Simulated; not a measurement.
# C₃H₃ radical: one molecule under many settings

How do the results and run time of C₃H₃ radical respond when the settings are drawn wide?

Method: the settings change from run to run; program: unnamed code, Gaussian basis.

1 further run of the same task is left out (it didn't finish).

**Experimental background.**

Propargyl radical, C₃H₃: measured properties of the free and matrix-isolated molecule

Propargyl, H₂C–C≡CH, is a planar, resonance-stabilized radical whose unpaired electron is shared between the CH₂ carbon and the terminal acetylenic carbon. Its nearly linear carbon chain makes it a near-prolate top with one large and two small, nearly equal rotational constants.

For the gas-phase ground vibrational state, a combined fit to laboratory and interstellar rotational lines gives B = 9523.6746 ± 0.0041 MHz and C = 9206.8776 ± 0.0041 MHz (3σ) [1]. Earlier high-resolution infrared work gave A = 9.60847 ± 0.00018 cm⁻¹ and (B+C)/2 = 0.312386 ± 0.000012 cm⁻¹ (1σ), as quoted in [2]; the latter agrees with the rotational fit within its uncertainty.

The rotational fit also shows hyperfine coupling at both ends of the chain. The Fermi contact constants are −54.20 ± 0.12 MHz for the two equivalent methylenic hydrogens and −36.322 ± 0.025 MHz for the acetylenic one [1]. The dipolar components are T_aa = 17.400 ± 0.026 and T_bb = −17.220 ± 0.038 MHz for the acetylenic hydrogen, and T_aa = −14.122 ± 0.020 MHz for the methylenic ones (all 3σ) [1].

The dipole moment is small: Stark spectra in superfluid helium droplets, fitted with a rotational temperature of 0.37 K, give −0.150 ± 0.005 D, the magnitude being measured and the sign taken from ab initio calculation [2]. The equal magnitude adopted from earlier work in [1] appears to be the same determination.

The acetylenic C–H stretch has its band origin at 3322.292 ± 0.010 cm⁻¹ in the gas phase, quoted from earlier work, and at 3322.15 ± 0.01 cm⁻¹ in helium droplets [2]. In an argon matrix at 4 K, a band at 3309 cm⁻¹ is assigned to propargyl formed by pyrolysis of 2-cyclopentenone [4]; its lower position is probably a matrix shift. Earlier rare-gas matrix work also identified bands at 484 and 686 cm⁻¹ [2]. A harmonic calculation should place the C–H stretch roughly 130 cm⁻¹ above the observed fundamental.

The adiabatic ionization energy is 8.70 eV, from a strong band in the mass-selected threshold photoelectron spectrum of pyrolysis products, assigned with the help of a Franck–Condon simulation [3].

Sources

[1] "Detection of the propargyl radical at lambda 3 mm" (2021, arXiv:2112.05370)
[2] "Free Radicals in Superfluid Liquid Helium Nanodroplets: A Pyrolysis Source for the Production of Propargyl Radical" (2006, arXiv:physics/0608086)
[3] "Decomposition of Picolyl Radicals at High Temperature: A Mass Selective Threshold Photoelectron Spectroscopy Study" (2019, doi:10.1002/chem.201903937)
[4] "Thermal Decomposition of 2-Cyclopentenone" (2024, doi:10.1021/acs.jpca.4c05532)

The runs below aren't set against these values.

## (1) The relaxed structure

The structure was relaxed beforehand with PBE0-D4 in a triple-zeta def2 set.

SMILES `[CH]=C=C`, 6 atoms, charge 0, spin multiplicity 2.

Atoms are counted from 1 here; the program's logs count them from 0.

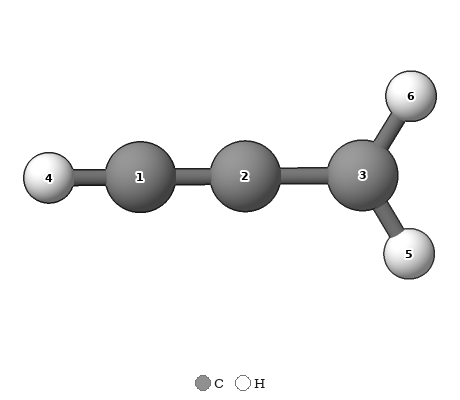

The geometry (carbon grey, hydrogen white); atoms are numbered from 1 in the order of the file.

## (2) wB97/def2-TZVPD

Options: restricted open-shell orbitals.

The input, in.yaml:

```yaml
crystal:
  periodic: [false, false, false]
  atoms:
    - {symbol: C, position_ang: [-1.297368, -0.372151, -0.660545]}
    - {symbol: C, position_ang: [-0.243368, -0.069746, -0.123931]}
    - {symbol: C, position_ang: [0.933661, 0.267858, 0.475357]}
    - {symbol: H, position_ang: [-2.215947, -0.635850, -1.128174]}
    - {symbol: H, position_ang: [1.864947, 0.234429, -0.075884]}
    - {symbol: H, position_ang: [0.958076, 0.575450, 1.513176]}
basis:
  gaussian: {orbitals: def2-TZVPD}
magnetization: {spin_polarized: false, initial_magnetization: 1}
hamiltonian: {xc: {name: wB97}}
output: {forces: true}
```

Started as:

```
dft run in.yaml --threads 4 --pin off --events-out ev --progress --plain --max-ram 10444MiB
```

Log, shortened:

```text
Functional definition: wB97
  name "wB97"
  cite "Chai & Head-Gordon, J. Chem. Phys. 128, 084106 (2008) doi:10.1063/1.2834918"
  cite "Becke, J. Chem. Phys. 107, 8554 (1997) doi:10.1063/1.475007"
[...]
  # The coefficients of nought are those of the uniform gas.
[...]
      + integral(e_c_pw_opposite_spin*poly(b97_u_opposite, 1, cos1, cos2, cos3, cos4))
675 factors; their error is unknown
318 factors; integrals over basis functions are off by at most 3.4e-5 eV
[...]
mean field -3156.67510490 eV, -116.0056704339 hartree, gradient 4.1e-5 eV, S^2 0.750000; 0 other end points of the search recorded, 0 dependent functions left out
[...]
reference -3156.67509745 eV, -116.0056701600 hartree; 11, 10 occupied and 127, 128 virtual orbitals, 675 factors
Total energy: -3156.67509745 eV, -116.0056701600 hartree
Atom 0 at    -1.297368    -0.372151    -0.660545 Å, force     0.786656     0.225554     0.400537 eV/Å
Atom 1 at    -0.243368    -0.069746    -0.123931 Å, force    -1.309423    -0.375870    -0.666524 eV/Å
Atom 2 at     0.933661     0.267858     0.475357 Å, force     0.644707     0.185139     0.328098 eV/Å
Atom 3 at    -2.215947    -0.635850    -1.128174 Å, force    -0.100168    -0.028552    -0.051057 eV/Å
Atom 4 at     1.864947     0.234429    -0.075884 Å, force    -0.008707    -0.003940    -0.009294 eV/Å
Atom 5 at     0.958076     0.575450     1.513176 Å, force    -0.013064    -0.002331    -0.001760 eV/Å
Dipole moment:     0.032660     0.009327     0.016642 e Å
```

Wall time 5.5 s (4 threads of Arm Neoverse V2, shared host); peak memory 0.34 GiB.

Largest force 1.517 eV/Å, dipole 0.18 D.

## (3) r2SCANh/aug-cc-pVDZ

Set apart from the defaults: atoms shaken by 0.15 Å, a grid of angular degree 23, relativity set to scalar, high accuracy.

The input, in.yaml:

```yaml
crystal:
  periodic: [false, false, false]
  atoms:
    - {symbol: C, position_ang: [-1.119533, -0.176782, -0.880759]}
    - {symbol: C, position_ang: [-0.235888, -0.239505, -0.250451]}
    - {symbol: C, position_ang: [0.992187, 0.420083, 0.265974]}
    - {symbol: H, position_ang: [-2.243592, -0.654781, -1.344382]}
    - {symbol: H, position_ang: [1.937931, 0.103129, 0.010601]}
    - {symbol: H, position_ang: [0.963905, 0.653883, 1.347854]}
basis:
  gaussian: {orbitals: aug-cc-pVDZ, final_grid: {core_spheres: 8, valence_spheres: 7, degree: 23}}
magnetization: {spin_polarized: true, initial_magnetization: 1}
hamiltonian: {xc: {name: r2SCANh}, pseudopotentials: {relativity: scalar}}
accuracy: high
output: {forces: true}
```

Launched as before.

Log, shortened:

```text
Functional definition: r2SCANh
  name "r2SCANh"
  cite "Bursch, Neugebauer, Ehlert & Grimme, J. Chem. Phys. 156, 134105 (2022) doi:10.1063/5.0086040"
  cite "Furness, Kaplan, Ning, Perdew & Sun, J. Phys. Chem. Lett. 11, 8208 (2020) doi:10.1021/acs.jpclett.0c02405"
  cite "Furness, Kaplan, Ning, Perdew & Sun, J. Phys. Chem. Lett. 11, 9248 (2020) doi:10.1021/acs.jpclett.0c03077"
  parent r2scan
[...]
1786 factors; integrals over basis functions are off by at most 2.8e-9 eV
[...]
mean field -3153.00196234 eV, -115.8706849346 hartree, gradient 6.1e-8 eV, S^2 0.771666; 0 other end points of the search recorded, 0 dependent functions left out
[...]
reference -3153.00197179 eV, -115.8706852819 hartree; 11, 10 occupied and 85, 86 virtual orbitals, 1786 factors
Total energy: -3153.00197179 eV, -115.8706852819 hartree
Relativity: scalar
Atom 0 at    -1.119533    -0.176782    -0.880759 Å, force   -22.563535    -2.553545   -13.637583 eV/Å
Atom 1 at    -0.235888    -0.239505    -0.250451 Å, force    20.134900     2.240508    12.102828 eV/Å
Atom 2 at     0.992187     0.420083     0.265974 Å, force    -3.787672    -1.599531     1.909204 eV/Å
Atom 3 at    -2.243592    -0.654781    -1.344382 Å, force     4.240534     2.195250     1.497275 eV/Å
Atom 4 at     1.937931     0.103129     0.010601 Å, force     2.218578    -0.694866    -1.360842 eV/Å
Atom 5 at     0.963905     0.653883     1.347854 Å, force    -0.242805     0.412183    -0.510882 eV/Å
Dipole moment:     0.003651    -0.065586     0.044654 e Å
```

Run time: 1.6 s. Hardware: 4 threads of Arm Neoverse V2, shared host; peak memory 0.28 GiB.

Largest force 26.488 eV/Å, dipole 0.38 D, ⟨S²⟩ 0.772.

## (4) CCSD(T)/ANO-RCC-VTZP

This run has atoms shaken by 0.08 Å, a point charge of 1.00 e beside it, high accuracy, the search for lower states set to full.

The input, in.yaml:

```yaml
crystal:
  periodic: [false, false, false]
  atoms:
    - {symbol: C, position_ang: [-1.368607, -0.453463, -0.719787]}
    - {symbol: C, position_ang: [-0.252186, -0.140100, -0.100661]}
    - {symbol: C, position_ang: [1.107973, 0.367697, 0.405744]}
    - {symbol: H, position_ang: [-2.222762, -0.738895, -1.202387]}
    - {symbol: H, position_ang: [1.933644, 0.191906, -0.062475]}
    - {symbol: H, position_ang: [0.971307, 0.628179, 1.607426]}
basis:
  gaussian: {orbitals: ANO-RCC-VTZP, point_charges: [{charge: 1.00, position_ang: [5.462, 0.161, -0.875]}]}
magnetization: {spin_polarized: true, initial_magnetization: 1}
hamiltonian: {xc: {name: HF}}
correlation: {method: ccsd_t}
accuracy: high
scf: {lower_state_search: full}
```

Same command.

Log, shortened:

```text
Functional definition: HF
  name "HF"
  cite "Fock, Z. Phys. 61, 126 (1930) doi:10.1007/BF01340294"
  parent pbe
[...]
2346 factors; integrals over basis functions are off by at most 2.6e-9 eV
[...]
mean field -3136.96289545 eV, -115.2812600979 hartree, gradient 8.3e-8 eV, S^2 1.303748; 12 other end points of the search recorded, 0 dependent functions left out
determinant -3136.96289545 eV, -115.2812600979 hartree, with singles and doubles -3149.79500609 eV, -115.7528314662 hartree
determinant -3133.86887646 eV, -115.1675569972 hartree, with singles and doubles -3146.87756759 eV, -115.6456175786 hartree
3 core orbitals not correlated: weight in the atoms' cores, before any rotation towards them, 1.000 or more for the frozen orbitals, at most 0.000 for the correlated occupied ones
reference -3136.96289545 eV, -115.2812600979 hartree; 8, 7 occupied and 121, 122 virtual orbitals, 2346 factors
second order -11.25910805 eV of doubles, -0.00000000 eV of singles
cycle   1  -12.67309961 eV  change   -9.5e-1 eV  update   3.0e-2
[...]
cycle  27  -12.74815640 eV  change   -1.3e-9 eV  update  5.8e-10
perturbative correction -0.69757070 eV, -0.0256352505 hartree
Total energy: -3150.40862255 eV, -115.7753814552 hartree
Relativity: scalar
```

Wall time 50 s (4 threads of Arm Neoverse V2, shared host); peak memory 3.8 GiB.

⟨S²⟩ 1.304, T1 0.062 (high: a single determinant is a poor start). The spin excess of 0.55 shows a contaminated determinant.

## (5) MP2/def2-TZVPD

This run has coordinates scaled by 1.05, correlated electrons set to outside_noble_gas, high accuracy.

The input, in.yaml:

```yaml
crystal:
  periodic: [false, false, false]
  atoms:
    - {symbol: C, position_ang: [-1.362237, -0.390759, -0.693572]}
    - {symbol: C, position_ang: [-0.255537, -0.073234, -0.130127]}
    - {symbol: C, position_ang: [0.980344, 0.281251, 0.499125]}
    - {symbol: H, position_ang: [-2.326744, -0.667643, -1.184583]}
    - {symbol: H, position_ang: [1.958194, 0.246151, -0.079678]}
    - {symbol: H, position_ang: [1.005980, 0.604223, 1.588835]}
basis:
  gaussian: {orbitals: def2-TZVPD}
magnetization: {spin_polarized: true, initial_magnetization: 1}
hamiltonian: {xc: {name: HF}}
correlation: {method: mp2, electrons: outside_noble_gas}
accuracy: high
output: {forces: true}
```

Same command.

Log, shortened:

```text
Functional definition: HF
  name "HF"
  cite "Fock, Z. Phys. 61, 126 (1930) doi:10.1007/BF01340294"
  parent pbe
[...]
2136 factors; integrals over basis functions are off by at most 3.5e-9 eV
[...]
mean field -3136.89730623 eV, -115.2788497385 hartree, gradient 1.3e-8 eV, S^2 1.136594; 0 other end points of the search recorded, 0 dependent functions left out
3 core orbitals not correlated: weight in the atoms' cores, before any rotation towards them, 1.000 or more for the frozen orbitals, at most 0.000 for the correlated occupied ones
reference -3136.89730623 eV, -115.2788497385 hartree; 8, 7 occupied and 127, 128 virtual orbitals, 2136 factors
second order -11.24178621 eV of doubles, -0.00000000 eV of singles
[...]
Total energy: -3148.13909244 eV, -115.6919777618 hartree
Atom 0 at    -1.362237    -0.390759    -0.693572 Å, force     6.605943     1.894890     3.363344 eV/Å
Atom 1 at    -0.255537    -0.073234    -0.130127 Å, force    -5.852061    -1.679485    -2.979169 eV/Å
Atom 2 at     0.980344     0.281251     0.499125 Å, force    -0.537501    -0.153903    -0.273851 eV/Å
Atom 3 at    -2.326744    -0.667643    -1.184583 Å, force     1.654862     0.475287     0.842379 eV/Å
Atom 4 at     1.958194     0.246151    -0.079678 Å, force    -1.677779     0.010704     0.824146 eV/Å
Atom 5 at     1.005980     0.604223     1.588835 Å, force    -0.193465    -0.547493    -1.776849 eV/Å
Dipole moment:     0.054862     0.015688     0.027948 e Å
```

Wall time 4.4 s (4 threads of Arm Neoverse V2, shared host); peak memory 0.81 GiB.

Largest force 7.651 eV/Å, dipole 0.31 D, ⟨S²⟩ 1.137. The spin excess of 0.39 shows a contaminated determinant.

(Part 1 of 2 ends here.)
